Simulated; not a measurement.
## Run report: Os, single-point calculation

Os (P6₃/mmc, 2 atoms in the cell), computed with DFT, PBE, plane waves, PAW, no spin polarisation.

The structure derives from an entry of the Crystallography Open Database. Figures and captions count atoms from 1; the log counts them from 0 in places.

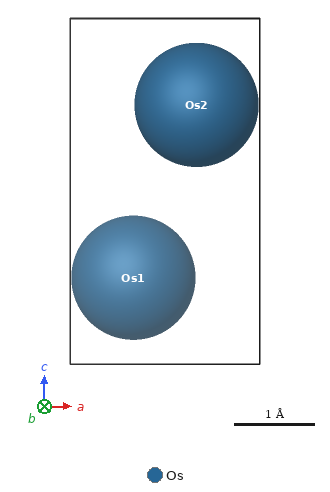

*The structure (spheres-only view of the cell of the calculation, along the b axis; atoms are numbered from 1 in the order of the input).*

**The input**
```yaml
crystal:
  lattice:
    - [2.752790829, 0.0, 0.0]
    - [-1.3763954145, 2.3839867892, 0.0]
    - [0.0, 0.0, 4.350862665]
  atoms:
    - { symbol: Os, position: [0.3333333333, 0.6666666667, 0.25] }
    - { symbol: Os, position: [0.6666666667, 0.3333333333, 0.75] }
basis:
  ecutwfc: 420
kpoints:
  mp_grid: { grid: [18, 18, 10] }
hamiltonian:
  xc: pbe
scf:
  occupations: { method: gaussian, width: 0.1 }
  convergence: { dr2_threshold: 1.0e-06 }
  algorithm: density_mixing
output:
  forces: true
  eigenvalues: true
  stress: true
```

Hardware: 1 thread of Arm Neoverse V1, 24 GiB of memory available, shared host.

Run as:
```bash
dft run input.yaml --threads 1 --pin off --max-ram 3072MiB --backend cpu --events-out ev --progress --plain --runs-dir out
```

**Log**
```
Warning: scf.convergence.dr2_threshold = 1e-6 eV is looser than this run's default, which is 1e-7 eV or tighter. The error in the forces grows as the threshold's square root, so leave the key out unless less accurate forces are enough
Warning: output.stress: scf.convergence.dr2_threshold = 1e-6 eV is looser than the 2e-10 eV advised for a printed stress (1e-10 eV for each atom of the cell: 2). What an SCF threshold leaves in a stress goes as its square root, and in the free energy as the threshold itself, and one threshold admits the most on a small cell: of the crystals measured, under no hybrid functional and no lock of the moments, on runs that ended without the residual-converged pass, on stresses that held no estimate of that error, the worst erred by over 100 MPa in a component at 1e-7 eV an atom and by under 5 at 1e-10. Set scf.convergence.dr2_threshold to 2e-10 eV or tighter. The threshold is an SCF's pass mark: one that does not reach it within its budget of iterations ends unconverged, or closes short of it on a stop that the run arms, and scf.convergence.dr2_threshold's page says what that costs each kind of run
Engine: dft, aarch64-unknown-linux-gnu
Pseudopotentials: kind: paw
Pseudopotential: Os, paw, valence charge 16, recommended cutoff 420 eV (normal), Os.paw
Functional definition: PBE
  parameter kappa = 0.804
  parameter beta = 0.06672455060314922
  exchange = pbe_x(kappa = kappa, mu = beta*pi^2/3)
  correlation = pbe_c(beta = beta)
Crystal: 2 atoms, lattice volume = 28.553 Å³
Basis set: ecut = 420 eV, 573 PW (Γ), exchange–correlation on 40×40×60 points (8 copies of the dense FFT grid, shifted against one another)
Bands: 20, of which v1, the nominal top of the filled ones, is band 16 counted from 1 (15 counted from 0)
Symmetry: 24 space group operations
Space group: P63/mmc (ITA 194), of the structure as read, at distance tolerance 3.1e-5 Å
k-points: 222 of 3240
Non-local potential: Os, projectors of the file, l = 0: 3, l = 1: 2, l = 2: 2, l = 3: 1
PAW form: soft (Blöchl's): semilocal exchange-correlation on the pseudo side does not see the compensation charge
PAW one-centre angular grid: Os, 590 points (default); XC on 64 Gauss nodes
Initial density: superposition of atomic densities (neutral atoms: chi_scale 0, normalization atom), corrected by the library's trained network
Initial wavefunctions: pseudopotential atomic-orbital guess
Functional: x = pbe(κ = 0.804, μ = 0.2195149727645171), c = pbe(β = 0.06672455060314922)
SCF iter   1: F=—  HF=-22769.090590 eV  |F-HF|=—  |Δ(HF+E_count)|=         —  Δρ=9.23e-3  dr2=8.85e-3  ethr=1.77e-3  ⟨swp⟩=4.6  Hψ=17202  notcnv=0
preconditioner: auto → none  [metal: Δε(μ)=0.009 eV  Ē_g=6.691 eV  σ=0.100 eV  W_gap=0.05  n_scr=8 (ndim 8)  ℏωp=27.8 eV  f_vac=0.000  D(μ)=1.55/eV (n_scr^D=22)  sad-step TF]
SCF iter   2: F=—  HF=-22769.093774 eV  |F-HF|=—  |Δ(HF+E_count)|=   3.18e-3  Δρ=5.42e-3  dr2=3.00e-3  ethr=2.77e-5  ⟨swp⟩=1.9  Hψ=7617  notcnv=0
SCF iter   3: F=—  HF=-22769.095278 eV  |F-HF|=—  |Δ(HF+E_count)|=   1.50e-3  Δρ=2.47e-4  dr2=9.27e-6  ethr=9.38e-6  ⟨swp⟩=2.0  Hψ=6184  notcnv=0
SCF iter   4: F=—  HF=-22769.095303 eV  |F-HF|=—  |Δ(HF+E_count)|=   2.53e-5  Δρ=4.99e-5  dr2=3.49e-7  ethr=2.90e-8  ⟨swp⟩=2.1  Hψ=6403  notcnv=0
iter 5 did not close the SCF: its close was put off for the readings that it lacked (scf_convergence_deferred on its scf_iter line)
SCF iter   5: F=-22769.095303 eV  HF=-22769.095303 eV  |F-HF|=1.55e-9  |Δ(HF+E_count)|=   2.80e-8  Δρ=5.99e-6  dr2=5.44e-9  ethr=1.09e-9  ⟨swp⟩=2.0  Hψ=6302  notcnv=0
SCF iter   6: F=-22769.095303 eV  HF=-22769.095303 eV  |F-HF|=1.38e-10  |Δ(HF+E_count)|=  4.18e-10  Δρ=1.40e-6  dr2=2.81e-10  ethr=1.70e-11  ⟨swp⟩=1.7  Hψ=14157  notcnv=0
SCF 1 converged in 6 iterations: F = -22769.095303 eV  dr2 = 2.81e-10
  greatest PAW one-centre occupation: 1.000 electrons in one spin orbital (limit 2), on the Os atom at site 1 (counted from 0), in its partial waves of l = 0
SCF converged after 6 iterations
Free energy (F): -22769.095303 eV
Harris-Foulkes:  -22769.095303 eV  (|F-HF|=1.38e-10)
Internal energy: -22769.087607 eV  (E = F + TS)
E sigma→0 (E₀):  -22769.091455 eV
Entropy (-TS):   -0.007696 eV (-3.848 meV/atom)
Fermi energy:    25.388935 eV
--- Per-component energies (eV) ---
  E_band       = -147.778647
  E_kinetic    = 1122.991572
  E_local      = -1606.424996  (includes V_loc(G=0)·N_el)
  E_nonlocal   = -4.115312
  E_hartree    = 663.265303
  E_xc         = -533.363491
  E_vxc        = -568.061775  (∫ρ·V_xc dr)
  E_paw        = -18023.395239  (= ΣΔE_a)
  E_vpaw       = -418.698651  (= ΣTr[D̂ρ^β])
  E_aug_tail   = -0.000191  (compensation charges beyond the density's cutoff)
  E_ewald      = -4388.045254
  E_smearing   = -0.007696  (= −TS)
  E_closure    = 0.000000  (closes the sum)
  Σ components = -22769.095303   (vs F -22769.095303, Δ=0.00e0)
--- Forces (eV/Å), atoms counted from 1 ---
  atom   1  Os    -0.00000000    -0.00000000     0.00000000
  atom   2  Os     0.00000000     0.00000000     0.00000000
  max |Σ_I F_I| component: 1.85e-17 eV/Å
--- Stress (GPa, compression-positive) ---
       -0.004590      -0.000000       0.000000
        0.000000      -0.004590       0.000000
        0.000000       0.000000       0.003879
  P = ⅓ Tr σ = -0.0018 GPa (-0.018 kbar)
--- Band table (eV; the first three rows and the last of 222) ---
  k-point 0: bands = ["-61.1879", "-61.0819", "-21.1556", "-20.2841", "-20.2841", "-20.1174", "-20.1174", "-20.0646", "14.6147", "17.7732", "22.4214", "22.4214", "22.6664", "23.2369", "23.2369", "23.8761", "23.8761", "25.3914", "27.0357", "27.0357"]
  k-point 1: bands = ["-61.1853", "-61.0845", "-21.1303", "-20.2800", "-20.2800", "-20.1215", "-20.1215", "-20.0929", "14.7377", "17.7881", "22.3431", "22.3431", "22.5951", "23.1565", "23.1565", "24.0630", "24.0630", "24.9824", "27.0520", "27.0520"]
  k-point 2: bands = ["-61.1778", "-61.0921", "-21.0567", "-20.2683", "-20.2683", "-20.1745", "-20.1334", "-20.1334", "15.0957", "17.8100", "22.2048", "22.2048", "22.4012", "22.9486", "22.9486", "24.0341", "24.5174", "24.5174", "27.0573", "27.0573"]
  k-point 221: bands = ["-61.0755", "-61.0755", "-20.9338", "-20.9338", "-20.6857", "-20.6857", "-20.2598", "-20.2598", "19.6910", "19.6910", "20.5606", "20.5606", "22.0303", "22.0303", "24.0639", "24.0639", "26.9787", "26.9787", "33.5437", "33.5437"]
```

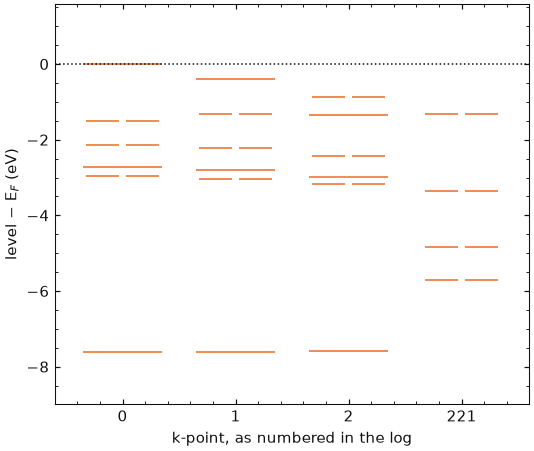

*Kohn–Sham levels near the Fermi level (dotted) at the few k-points that the log prints; levels within 0.02 eV of each other stand side by side.*

The system is metallic on the full mesh.

**Key numbers**

```json
{"quantity": "outcome", "value": "converged"}
{"quantity": "space group (tolerance 0.01 Å)", "value": "P6₃/mmc (194)"}
{"quantity": "electrons treated", "value": "32"}
{"quantity": "free energy", "value": "−22769.0953 eV"}
{"quantity": "Fermi energy", "value": "25.389 eV"}
{"quantity": "gap on the k-point mesh", "value": "none (metallic)"}
{"quantity": "pressure", "value": "0.00 GPa"}
{"quantity": "largest force (length of the vector)", "value": "under 0.001 eV/Å"}
{"quantity": "wall time", "value": "5 s"}
{"quantity": "peak memory", "value": "0.36 GiB"}
```

Settings chosen away from the usual ones: scf.convergence.dr2_threshold set to 1e-06; scf.algorithm set to density_mixing. Warnings of the run: the SCF threshold is loose for the printed forces; the SCF threshold is looser than advised for the printed stress. Spin–orbit coupling is left out, which matters for Os.
